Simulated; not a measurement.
# Ca3Pt: a trial structure relaxed, part 2 of 3

The task: take a trial cell of Ca3Pt to zero force and stress.

DFT PBE, scalar-relativistic, plane waves, PAW. Earlier steps stand in the parts before.

## Step 3: Rough relaxation on the coarse mesh

input.yaml

```yaml
crystal:
  lattice:
    - [1.55324821, 0.89676827, 10.16968152]
    - [-1.55324821, 0.89676827, 10.16968152]
    - [0.0, -1.79353655, 10.16968152]
  atoms:
    - { symbol: Ca, position: [0.25193554, 0.25193554, 0.25193554] }
    - { symbol: Ca, position: [0.5, 0.5, 0.5] }
    - { symbol: Ca, position: [0.74806446, 0.74806446, 0.74806446] }
    - { symbol: Pt, position: [0.0, 0.0, 0.0] }
basis:
  ecutwfc: 420
kpoints:
  mp_grid: { grid: [6, 6, 6] }
hamiltonian:
  xc: pbe
scf:
  occupations: { method: gaussian, width: 0.1 }
  lower_state_search: "off"
output:
  forces: true
  stress: true
  eigenvalues: true
relax:
  adjacent_minimum: "off"
  f_tol: 0.04
  max_steps: 70
  cell: { stress_tol: 0.4 }
```

Started as:

```
> dft run input.yaml --threads 1 --pin off --max-ram 2560MiB --backend cpu --events-out ev --progress --plain --runs-dir out
```

Output:

```text
Warning: RAYON_NUM_THREADS=1 ignored (pool sized by the plan → 1); use --threads N
basis.fft_grid_basis auto: the FFT boxes are laid along the combinations [[1, 0, -1], [0, 1, -1], [0, 0, 1]] of the cell's own vectors, 3.106, 3.106 and 10.327 Å long. The dense box has 24×24×72 points. Along the cell's own vectors, as sized, it would have 72×72×72, 9.00 times as many. Of the 12 symmetry operations that the crystal satisfies within crystal.symmetry.tolerance (time reversal apart; of a slab, those that keep its plane) the dense box along the cell's own vectors carries 12, and the one as laid loses 8 of those. basis.fft_grid_basis: typed keeps the cell's own vectors: state it where this run's energies or levels are differenced outside the engine with another run's, or held beside a run that keeps those vectors.
Engine: dft, x86_64-unknown-linux-gnu
Pseudopotentials: kind: paw
Pseudopotential: Ca, paw, valence charge 10, recommended cutoff 420 eV (normal), Ca.paw
Pseudopotential: Pt, paw, valence charge 18, recommended cutoff 420 eV (normal), Pt.paw
Functional definition: PBE
  parameter kappa = 0.804
  parameter beta = 0.06672455060314922
  exchange = pbe_x(kappa = kappa, mu = beta*pi^2/3)
  correlation = pbe_c(beta = beta)
Crystal: 4 atoms, lattice volume = 84.992 Å³
Basis set: ecut = 420 eV, 1641 PW (Γ), FFT grids on a1−a3, a2−a3, a3, exchange–correlation on 48×48×144 points (8 copies of the dense FFT grid, shifted against one another)
Bands: 29, of which v1, the nominal top of the filled ones, is band 24 counted from 1 (23 counted from 0)
Symmetry: 12 space group operations
Space group: R-3m (ITA 166), of the structure as read, at distance tolerance 4.4e-5 Å
k-points: 32 of 216
Non-local potential: Ca, projectors of the file, l = 0: 3, l = 1: 2, l = 2: 2
Non-local potential: Pt, projectors of the file, l = 0: 3, l = 1: 2, l = 2: 2, l = 3: 1
PAW form: soft (Blöchl's): semilocal exchange-correlation on the pseudo side does not see the compensation charge
PAW one-centre angular grid: Ca, 110 points (default); XC on 64 Gauss nodes
PAW one-centre angular grid: Pt, 590 points (default); XC on 64 Gauss nodes
Initial density: superposition of atomic densities (neutral atoms: chi_scale 0, normalization atom), corrected by the library's trained network
Initial wavefunctions: pseudopotential atomic-orbital guess
Functional: x = pbe(κ = 0.804, μ = 0.2195149727645171), c = pbe(β = 0.06672455060314922)
SCF iter   1: F=—  HF=-17971.343521 eV  |F-HF|=—  |Δ(HF+E_count)|=         —  Δρ=7.51e-3  dr2=1.66e-1  ethr=1.77e-3  ⟨swp⟩=6.9  Hψ=4051  notcnv=0
preconditioner: auto → Kerker (q_TF=auto, 2.480 Å⁻¹)  [metal: Δε(μ)=0.051 eV  Ē_g=13.895 eV  σ=0.100 eV  W_gap=0.28  n_scr=26 (ndim 8)  ℏωp=23.5 eV  f_vac=0.000  D(μ)=4.53/eV (n_scr^D=46)]
SCF iter   2: F=—  HF=-17971.334475 eV  |F-HF|=—  |Δ(HF+E_count)|=   9.05e-3  Δρ=3.01e-3  dr2=1.82e-2  ethr=3.45e-4  ⟨swp⟩=1.0  Hψ=1184  notcnv=0
SCF iter   3: F=—  HF=-17971.333018 eV  |F-HF|=—  |Δ(HF+E_count)|=   1.46e-3  Δρ=1.07e-3  dr2=1.37e-3  ethr=3.80e-5  ⟨swp⟩=1.3  Hψ=951  notcnv=0
SCF iter   4: F=—  HF=-17971.332921 eV  |F-HF|=—  |Δ(HF+E_count)|=   9.68e-5  Δρ=2.32e-4  dr2=1.30e-4  ethr=2.86e-6  ⟨swp⟩=2.0  Hψ=1162  notcnv=0
SCF iter   5: F=—  HF=-17971.332916 eV  |F-HF|=—  |Δ(HF+E_count)|=   5.81e-6  Δρ=6.75e-5  dr2=2.37e-5  ethr=2.71e-7  ⟨swp⟩=1.8  Hψ=974  notcnv=0
SCF iter   6: F=—  HF=-17971.332915 eV  |F-HF|=—  |Δ(HF+E_count)|=   9.84e-7  Δρ=2.11e-5  dr2=9.63e-7  ethr=4.93e-8  ⟨swp⟩=1.2  Hψ=933  notcnv=0
SCF iter   7: F=—  HF=-17971.332915 eV  |F-HF|=—  |Δ(HF+E_count)|=   2.03e-8  Δρ=7.09e-6  dr2=1.45e-7  ethr=2.08e-10  ⟨swp⟩=5.6  Hψ=3818  notcnv=0
SCF iter   8: F=-17971.332915 eV  HF=-17971.332915 eV  |F-HF|=3.24e-10  |Δ(HF+E_count)|=   4.42e-9  Δρ=1.21e-6  dr2=1.43e-9  ethr=2.08e-10  ⟨swp⟩=3.2  Hψ=2745  notcnv=0
SCF 1 converged in 8 iterations: F = -17971.332915 eV  dr2 = 1.43e-9
relax step   1: F+E_penalty+E_count = -17971.33291468 eV  Δ(F+E_penalty+E_count) = +0.000e0 eV  max|allowed force component| = 2.076e0 eV/Å  Δτ_max = 0.0000 Å  P = +16.289 GPa  Ω = 84.992 Å³  (8 SCF iters, dr2 threshold 1.00e-7 eV, accepted)
Crystal: 4 atoms, lattice volume = 95.392 Å³
Basis set: ecut = 420 eV, 1889 PW (Γ), FFT grids on a1−a3, a2−a3, a3, exchange–correlation on 48×48×144 points (8 copies of the dense FFT grid, shifted against one another)
Initial density: handed on by an earlier stage of this run
Initial wavefunctions: those handed on with the density
SCF iter   1: F=—  HF=-17977.418043 eV  |F-HF|=—  |Δ(HF+E_count)|=         —  Δρ=6.71e-2  dr2=6.58e1  ethr=3.10e-3  ⟨swp⟩=7.5  Hψ=4128  notcnv=0
preconditioner: auto → Kerker (q_TF=auto, 2.433 Å⁻¹)  [metal: Δε(μ)=0.074 eV  Ē_g=5.504 eV  σ=0.100 eV  W_gap=0.40  n_scr=26 (ndim 8)  ℏωp=15.2 eV  f_vac=0.000  D(μ)=2.72/eV (n_scr^D=12)]
SCF iter   2: F=—  HF=-17974.129300 eV  |F-HF|=—  |Δ(HF+E_count)|=    3.29e0  Δρ=2.98e-2  dr2=1.83e1  ethr=3.10e-3  ⟨swp⟩=2.3  Hψ=1615  notcnv=0  defer=6
SCF iter   3: F=—  HF=-17972.925181 eV  |F-HF|=—  |Δ(HF+E_count)|=    1.20e0  Δρ=1.24e-2  dr2=6.19e-1  ethr=3.10e-3  ⟨swp⟩=2.8  Hψ=1538  notcnv=0  defer=3
SCF iter   4: F=—  HF=-17972.845956 eV  |F-HF|=—  |Δ(HF+E_count)|=   7.92e-2  Δρ=5.87e-3  dr2=2.59e-1  ethr=1.29e-3  ⟨swp⟩=2.1  Hψ=1511  notcnv=0  defer=3
SCF iter   5: F=—  HF=-17972.862319 eV  |F-HF|=—  |Δ(HF+E_count)|=   1.64e-2  Δρ=1.24e-2  dr2=6.63e-1  ethr=5.40e-4  ⟨swp⟩=1.8  Hψ=1138  notcnv=0  defer=3  recentre
SCF iter   6: F=—  HF=-17972.837832 eV  |F-HF|=—  |Δ(HF+E_count)|=   2.45e-2  Δρ=2.87e-3  dr2=5.41e-2  ethr=5.40e-4  ⟨swp⟩=1.1  Hψ=1135  notcnv=0  defer=3
SCF iter   7: F=—  HF=-17972.836056 eV  |F-HF|=—  |Δ(HF+E_count)|=   1.78e-3  Δρ=7.80e-4  dr2=2.62e-3  ethr=1.13e-4  ⟨swp⟩=1.0  Hψ=958  notcnv=0  defer=3
SCF iter   8: F=—  HF=-17972.835978 eV  |F-HF|=—  |Δ(HF+E_count)|=   7.76e-5  Δρ=1.13e-4  dr2=2.49e-5  ethr=5.45e-6  ⟨swp⟩=1.0  Hψ=925  notcnv=0  defer=3
SCF iter   9: F=—  HF=-17972.835954 eV  |F-HF|=—  |Δ(HF+E_count)|=   2.39e-5  Δρ=4.06e-5  dr2=6.32e-6  ethr=5.18e-8  ⟨swp⟩=1.7  Hψ=976  notcnv=0  defer=3
SCF iter  10: F=-17972.835954 eV  HF=-17972.835954 eV  |F-HF|=8.14e-9  |Δ(HF+E_count)|=   8.37e-8  Δρ=6.11e-6  dr2=5.13e-8  ethr=8.33e-10  ⟨swp⟩=5.3  Hψ=4044  notcnv=0
SCF 2 converged in 10 iterations: F = -17972.835954 eV  dr2 = 5.13e-8
relax step   2: F+E_penalty+E_count = -17972.83595433 eV  Δ(F+E_penalty+E_count) = -1.503e0 eV  max|allowed force component| = 1.293e0 eV/Å  Δτ_max = 0.1948 Å  P = +9.746 GPa  Ω = 95.392 Å³  energy of the carried Pulay correction = -1.046e-3 eV  (10 SCF iters, dr2 threshold 4.00e-7 eV, accepted)
Crystal: 4 atoms, lattice volume = 104.972 Å³
Basis set: ecut = 420 eV, 2057 PW (Γ), FFT grids on a1−a3, a2−a3, a3, exchange–correlation on 48×48×144 points (8 copies of the dense FFT grid, shifted against one another)
SCF iter   1: F=—  HF=-17976.080235 eV  |F-HF|=—  |Δ(HF+E_count)|=         —  Δρ=4.41e-2  dr2=2.82e1  ethr=3.10e-3  ⟨swp⟩=7.8  Hψ=4362  notcnv=0
preconditioner: auto → Kerker (q_TF=auto, 2.395 Å⁻¹)  [metal: Δε(μ)=0.060 eV  Ē_g=4.957 eV  σ=0.100 eV  W_gap=0.32  n_scr=32 (ndim 8)  ℏωp=14.5 eV  f_vac=0.000  D(μ)=5.28/eV (n_scr^D=52)]
SCF iter   2: F=—  HF=-17974.568924 eV  |F-HF|=—  |Δ(HF+E_count)|=    1.51e0  Δρ=2.02e-2  dr2=8.75e0  ethr=3.10e-3  ⟨swp⟩=2.0  Hψ=1586  notcnv=0  defer=3
SCF iter   3: F=—  HF=-17973.884740 eV  |F-HF|=—  |Δ(HF+E_count)|=   6.84e-1  Δρ=7.13e-3  dr2=7.20e-1  ethr=3.10e-3  ⟨swp⟩=2.9  Hψ=1504  notcnv=0  defer=10
SCF iter   4: F=—  HF=-17973.817185 eV  |F-HF|=—  |Δ(HF+E_count)|=   6.76e-2  Δρ=3.92e-3  dr2=2.10e-2  ethr=1.50e-3  ⟨swp⟩=2.2  Hψ=1209  notcnv=0  defer=9
SCF iter   5: F=—  HF=-17973.816495 eV  |F-HF|=—  |Δ(HF+E_count)|=   6.89e-4  Δρ=2.20e-3  dr2=1.78e-2  ethr=4.37e-5  ⟨swp⟩=2.4  Hψ=1303  notcnv=0  defer=9
SCF iter   6: F=—  HF=-17973.815243 eV  |F-HF|=—  |Δ(HF+E_count)|=   1.25e-3  Δρ=7.50e-4  dr2=1.62e-3  ethr=3.71e-5  ⟨swp⟩=1.9  Hψ=1082  notcnv=0  defer=9
SCF iter   7: F=—  HF=-17973.815168 eV  |F-HF|=—  |Δ(HF+E_count)|=   7.45e-5  Δρ=3.64e-4  dr2=4.12e-4  ethr=3.38e-6  ⟨swp⟩=2.0  Hψ=1135  notcnv=0  defer=9
SCF iter   8: F=—  HF=-17973.815136 eV  |F-HF|=—  |Δ(HF+E_count)|=   3.25e-5  Δρ=1.39e-4  dr2=5.48e-5  ethr=8.57e-7  ⟨swp⟩=1.1  Hψ=921  notcnv=0  defer=9
SCF iter   9: F=—  HF=-17973.815086 eV  |F-HF|=—  |Δ(HF+E_count)|=   5.00e-5  Δρ=3.54e-5  dr2=3.18e-6  ethr=1.14e-7  ⟨swp⟩=1.3  Hψ=943  notcnv=0  defer=9
SCF iter  10: F=-17973.815086 eV  HF=-17973.815086 eV  |F-HF|=2.51e-8  |Δ(HF+E_count)|=   2.55e-7  Δρ=4.11e-6  dr2=3.58e-8  ethr=8.33e-10  ⟨swp⟩=5.2  Hψ=4152  notcnv=0
SCF 3 converged in 10 iterations: F = -17973.815086 eV  dr2 = 3.58e-8
relax step   3: F+E_penalty+E_count = -17973.81508568 eV  Δ(F+E_penalty+E_count) = -9.791e-1 eV  max|allowed force component| = 9.340e-1 eV/Å  Δτ_max = 0.1645 Å  P = +5.895 GPa  Ω = 104.972 Å³  energy of the carried Pulay correction = -1.909e-3 eV  (10 SCF iters, dr2 threshold 4.00e-7 eV, accepted)
[... from here on, the SCF cycles and remarks between the steps are left out ...]
relax step   4: F+E_penalty+E_count = -17974.53864344 eV  Δ(F+E_penalty+E_count) = -7.236e-1 eV  max|allowed force component| = 5.710e-1 eV/Å  Δτ_max = 0.1758 Å  P = +4.220 GPa  Ω = 113.136 Å³  energy of the carried Pulay correction = -2.579e-3 eV  (9 SCF iters, dr2 threshold 4.00e-7 eV, accepted)
relax step   5: F+E_penalty+E_count = -17974.92348688 eV  Δ(F+E_penalty+E_count) = -3.848e-1 eV  max|allowed force component| = 1.696e-1 eV/Å  Δτ_max = 0.1205 Å  P = +2.004 GPa  Ω = 121.523 Å³  energy of the carried Pulay correction = -3.214e-3 eV  (8 SCF iters, dr2 threshold 4.00e-7 eV, accepted)
relax step   6: F+E_penalty+E_count = -17974.98417811 eV  Δ(F+E_penalty+E_count) = -6.069e-2 eV  max|allowed force component| = 2.118e-1 eV/Å  Δτ_max = 0.0485 Å  P = -1.269 GPa  Ω = 129.756 Å³  energy of the carried Pulay correction = -3.790e-3 eV  (8 SCF iters, dr2 threshold 4.00e-7 eV, accepted)
relax step   7: F+E_penalty+E_count = -17974.99580198 eV  Δ(F+E_penalty+E_count) = -1.162e-2 eV  max|allowed force component| = 1.108e-1 eV/Å  Δτ_max = 0.0386 Å  P = +0.335 GPa  Ω = 127.383 Å³  energy of the carried Pulay correction = -3.628e-3 eV  (6 SCF iters, dr2 threshold 4.00e-7 eV, accepted)
relax step   8: F+E_penalty+E_count = -17974.99774047 eV  Δ(F+E_penalty+E_count) = -1.938e-3 eV  max|allowed force component| = 3.730e-3 eV/Å  Δτ_max = 0.0192 Å  P = +0.032 GPa  Ω = 127.393 Å³  energy of the carried Pulay correction = -3.629e-3 eV  (6 SCF iters, dr2 threshold 4.00e-7 eV, accepted)
relax step   9: F+E_penalty+E_count = -17975.19256728 eV  Δ(F+E_penalty+E_count) = -1.948e-1 eV  max|allowed force component| = 1.451e-3 eV/Å  Δτ_max = 0.0000 Å  P = +2.374 GPa  Ω = 127.393 Å³  stress off target by 3.23e0 GPa  SCF on the basis re-selected at this cell (its energy is not comparable with the rows above)  (7 SCF iters)
relax step  10: F+E_penalty+E_count = -17975.29957741 eV  Δ(F+E_penalty+E_count) = -1.070e-1 eV  max|allowed force component| = 2.707e-2 eV/Å  Δτ_max = 0.0514 Å  P = +1.292 GPa  Ω = 133.643 Å³  energy of the carried Pulay correction = -5.820e-4 eV  (8 SCF iters, dr2 threshold 4.00e-7 eV, accepted)
relax step  11: F+E_penalty+E_count = -17975.34905913 eV  Δ(F+E_penalty+E_count) = -4.948e-2 eV  max|allowed force component| = 2.389e-2 eV/Å  Δτ_max = 0.0581 Å  P = +0.196 GPa  Ω = 140.989 Å³  energy of the carried Pulay correction = -1.480e-3 eV  (8 SCF iters, dr2 threshold 4.00e-7 eV, accepted)
Basis set: ecut = 420 eV, 2751 PW (Γ), FFT grids on a1−a3, a2−a3, a3, exchange–correlation on 60×60×144 points (8 copies of the dense FFT grid, shifted against one another)
iter 1 solved again at ethr=2.42e-7 eV; its pass at ethr=3.10e-3 eV (dr2=1.16e-4 eV) is discarded
SCF iter   1: F=—  HF=-17975.350101 eV  |F-HF|=—  |Δ(HF+E_count)|=         —  Δρ=1.74e-4  dr2=3.03e-6  ethr=2.42e-7  ⟨swp⟩=3.1  Hψ=7096  notcnv=0
preconditioner: auto → Kerker (q_TF=auto, 2.280 Å⁻¹)  [metal: Δε(μ)=0.030 eV  Ē_g=3.575 eV  σ=0.100 eV  W_gap=0.16  n_scr=30 (ndim 8)  ℏωp=12.5 eV  f_vac=0.000  D(μ)=3.02/eV (n_scr^D=18)]
SCF iter   2: F=—  HF=-17975.350253 eV  |F-HF|=—  |Δ(HF+E_count)|=   1.52e-4  Δρ=8.92e-5  dr2=7.61e-7  ethr=6.32e-9  ⟨swp⟩=2.6  Hψ=1662  notcnv=0
SCF iter   3: F=—  HF=-17975.350304 eV  |F-HF|=—  |Δ(HF+E_count)|=   5.09e-5  Δρ=6.16e-6  dr2=6.38e-8  ethr=1.59e-9  ⟨swp⟩=2.0  Hψ=1649  notcnv=0
SCF iter   4: F=—  HF=-17975.350304 eV  |F-HF|=—  |Δ(HF+E_count)|=   4.37e-8  Δρ=1.66e-6  dr2=5.01e-9  ethr=1.33e-10  ⟨swp⟩=2.0  Hψ=1107  notcnv=0
SCF iter   5: F=-17975.350304 eV  HF=-17975.350304 eV  |F-HF|=1.38e-10  |Δ(HF+E_count)|=   1.78e-9  Δρ=3.93e-7  dr2=5.37e-10  ethr=5.33e-12  ⟨swp⟩=5.2  Hψ=3306  notcnv=0
SCF 12 converged in 5 iterations: F = -17975.350304 eV  dr2 = 5.37e-10
relax step  12: F+E_penalty+E_count = -17975.35030403 eV  Δ(F+E_penalty+E_count) = -1.245e-3 eV  max|allowed force component| = 2.377e-2 eV/Å  Δτ_max = 0.0000 Å  P = +0.195 GPa  Ω = 140.989 Å³  stress off target by 3.19e-1 GPa  SCF on the basis re-selected at this cell (its energy is not comparable with the rows above)  (5 SCF iters)
basis re-selected at this cell: Δ(F+E_penalty+E_count) = -1.245e-3 eV, ΔP = -0.001 GPa vs the last step (what re-selecting the basis moved, of the pressure what is left beyond the Pulay correction that the steps carried, after the strain that the cell walked since its last selection, with what the two solves' SCF thresholds leave and, on support functions, any second-order correction that the steps lacked; it is no measure of the basis error at this ecutwfc). The dense FFT grid was sized anew with the basis: this SCF ran on 30×30×72 points, the steps before it on 27×27×72, so part of this shift can come from that change (see relax.cell in the input reference). This SCF's stress stands 3.19e-1 GPa from its target on what of the cell is left free (relax.cell.stress_tol is 4.00e-1 GPa) and its largest allowed force component is 2.38e-2 eV/Å (relax.f_tol is 4.00e-2 eV/Å): within both
SCF converged after 5 iterations
Free energy (F): -17975.350304 eV
Harris-Foulkes:  -17975.350304 eV  (|F-HF|=1.38e-10)
Internal energy: -17975.335190 eV  (E = F + TS)
E sigma→0 (E₀):  -17975.342747 eV
Entropy (-TS):   -0.015114 eV (-3.779 meV/atom)
Fermi energy:    6.649369 eV
--- Per-component energies (eV) ---
  E_band       = -879.673308
  E_kinetic    = 1472.643144
  E_local      = -7017.496700  (includes V_loc(G=0)·N_el)
  E_nonlocal   = 392.188707
  E_hartree    = 2786.680490
  E_xc         = -672.006426
  E_vxc        = -814.169549  (∫ρ·V_xc dr)
  E_paw        = -12030.645366  (= ΣΔE_a)
  E_vpaw       = -486.199455  (= ΣTr[D̂ρ^β])
  E_aug_tail   = 0.000183  (compensation charges beyond the density's cutoff)
  E_ewald      = -2906.699221
  E_smearing   = -0.015114  (= −TS)
  E_closure    = -0.000000  (closes the sum)
  Σ components = -17975.350304   (vs F -17975.350304, Δ=0.00e0)
--- Forces (eV/Å), atoms counted from 1 ---
  atom   1  Ca    -0.00000000     0.00000000    -0.02377251
  atom   2  Ca     0.00000000     0.00000000     0.00000000
  atom   3  Ca     0.00000000    -0.00000000     0.02377251
  atom   4  Pt    -0.00000000     0.00000000     0.00000000
  max |Σ_I F_I| component: 4.63e-18 eV/Å
--- Stress (GPa, compression-positive) ---
        0.132786       0.000000       0.000000
        0.000000       0.132786      -0.000000
        0.000000      -0.000000       0.318862
  P = ⅓ Tr σ = 0.1948 GPa (1.948 kbar)
--- Band table (eV; the first three rows and the last of 32) ---
  k-point 0: bands = ["-90.9741", "-45.2508", "-45.2322", "-45.2322", "-35.8447", "-34.3558", "-34.3473", "-16.8235", "-16.7764", "-16.7764", "-15.4398", "-15.3661", "-15.3661", "-15.3597", "-15.3441", "-15.3441", "1.6144", "3.4513", "3.7874", "3.7874", "4.0100", "4.0100", "4.0288", "4.5320", "7.5974", "7.6994", "8.7478", "8.7478", "9.1487"]
  k-point 1: bands = ["-90.9740", "-45.2506", "-45.2330", "-45.2323", "-35.8435", "-34.3534", "-34.3467", "-16.8213", "-16.7931", "-16.7805", "-15.4333", "-15.3873", "-15.3692", "-15.3657", "-15.3564", "-15.3503", "1.9893", "3.6049", "3.7782", "3.8443", "3.8852", "4.0998", "4.2489", "5.0587", "7.5492", "7.7973", "8.3835", "8.8474", "8.9968"]
  k-point 2: bands = ["-90.9740", "-45.2503", "-45.2346", "-45.2327", "-35.8409", "-34.3487", "-34.3457", "-16.8263", "-16.8167", "-16.7886", "-15.4342", "-15.4174", "-15.3912", "-15.3746", "-15.3654", "-15.3633", "2.8848", "3.5485", "3.8682", "4.0028", "4.1302", "4.3969", "5.0202", "5.8914", "7.1231", "7.4832", "8.1313", "8.2585", "8.4497"]
  k-point 31: bands = ["-90.9741", "-45.2508", "-45.2322", "-45.2322", "-35.8447", "-34.3558", "-34.3473", "-16.8236", "-16.7764", "-16.7764", "-15.4389", "-15.3661", "-15.3661", "-15.3606", "-15.3442", "-15.3442", "1.6770", "3.2721", "3.6546", "3.7875", "3.7875", "4.0102", "4.0102", "5.6778", "6.3197", "8.4047", "8.7424", "8.7424", "8.9972"]
--- Relaxed structure (10 steps of the walk, 10 accepted, 2 SCFs on fresh bases) ---
  F+E_penalty+E_count = -17975.35030403 eV   max|allowed force component| = 2.377e-2 eV/Å   (the final SCF, on the basis selected at the relaxed cell)
  cell:  # Å, volume = 140.9886 Å³
    - [2.032684358363028, 1.1735708598640937, 9.850393620756902]
    - [-2.032684358363028, 1.1735708598640937, 9.850393620756902]
    - [1.1614803452967498e-33, -2.347141724571212, 9.85039362017991]
  atoms:
    - { symbol: Ca, position: [0.2792448858996969, 0.2792448858996969, 0.27924488589969687] }
    - { symbol: Ca, position: [0.5000000000000001, 0.5000000000000001, 0.49999999999999994] }
    - { symbol: Ca, position: [0.7207551141003035, 0.7207551141003035, 0.7207551141003034] }
    - { symbol: Pt, position: [-1.1371863650085856e-19, -1.1371863650085844e-19, -1.137186368594221e-19] }
```

It took 50 s on 1 thread of Intel Xeon at 2.60GHz (Ice Lake), shared host; peak memory 0.51 GiB.

Step by step:

```
step  energy from step 1 (eV/cell)  largest force component (eV/Å)  pressure (GPa)  volume (Å³)
   1                        0.0000                          2.0757           16.29        84.99
   2                       -1.5030                          1.2931            9.75        95.39
   3                       -2.4822                          0.9340            5.90       104.97
   4                       -3.2057                          0.5710            4.22       113.14
   5                       -3.5906                          0.1696            2.00       121.52
   6                       -3.6513                          0.2118           -1.27       129.76
   7                       -3.6629                          0.1108            0.34       127.38
   8                       -3.6648                          0.0037            0.03       127.39
   9                       -3.8597                          0.0015            2.37       127.39
  10                       -3.9667                          0.0271            1.29       133.64
  11                       -4.0161                          0.0239            0.20       140.99
  12                       -4.0174                          0.0238            0.19       140.99
```

Step 1 is the start. Steps 9, 12 each repeat the geometry before them on a plane-wave basis chosen anew, so the energy can jump there without any move.

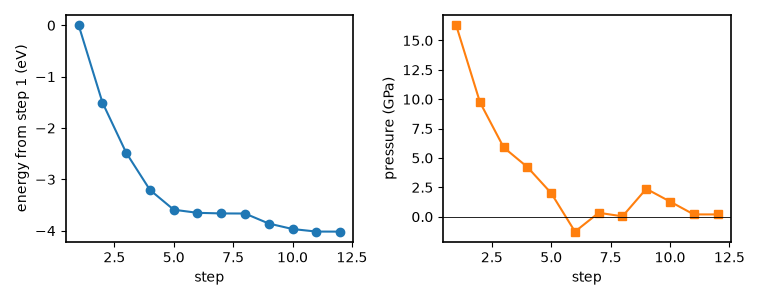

Energy and pressure along the relaxation.

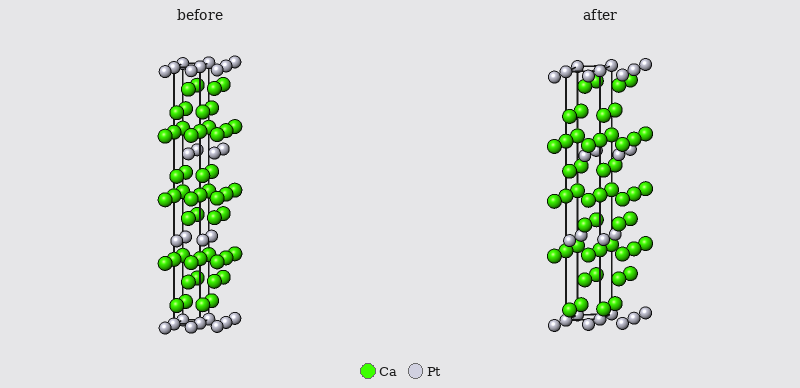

Before and after, at one scale.

Lengths and angles in the start's conventional setting:

|  | before | after | change |
| --- | --- | --- | --- |
| a (Å) | 3.106 | 4.065 | +30.9 % |
| b (Å) | 3.106 | 4.065 | +30.9 % |
| c (Å) | 30.509 | 29.551 | -3.1 % |
| volume (Å³/atom) | 21.25 | 35.25 | +65.9 % |
| shortest distance (Å) | 3.063 | 2.840 | -7.3 % |
| space group (0.01 Å) | R-3m | R-3m | same |

The run keeps the 12 symmetry operations of the start, so it could not have lowered the symmetry.

(Continued in part 3 of 3.)
